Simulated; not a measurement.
# InPd: vibrational heat capacity

InPd in the cubic space group Pm3̄m, a = 3.247 Å. The phonons behind the curve were computed with PBEsol by linear response on a 4 × 4 × 4 mesh of wavevectors (a plane-wave cutoff of 420 eV and 16 × 16 × 16 k-points), at the computed lattice constants.

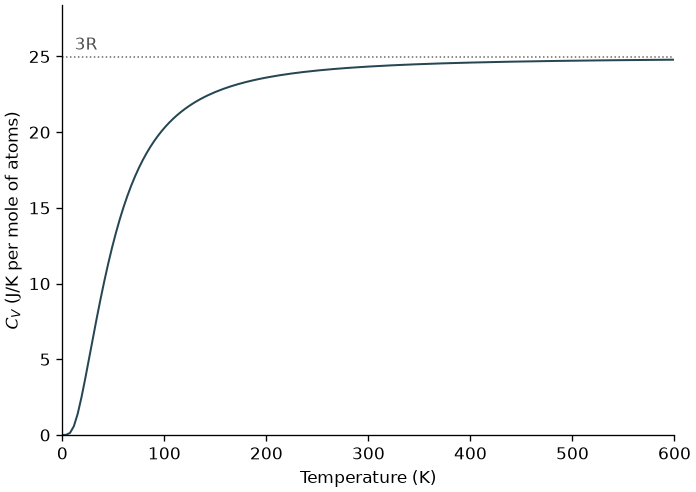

At 300 K the heat capacity is 24.3 J/K per mole of atoms, 98 % of the classical 3R = 24.9. Half of 3R is reached at 49 K and 90 % at 143 K. The highest phonon frequency is 174 cm⁻¹, which corresponds to 251 K: far below that temperature the stiffest modes are hardly excited. All of this is harmonic, at constant volume.

The run (DFPT phonons, PBEsol, InPd, 2 atoms, k-mesh 16×16×16, cutoff 420 eV, q-mesh 4×4×4) took 11 min on 4 threads of Arm Neoverse V1, shared host.
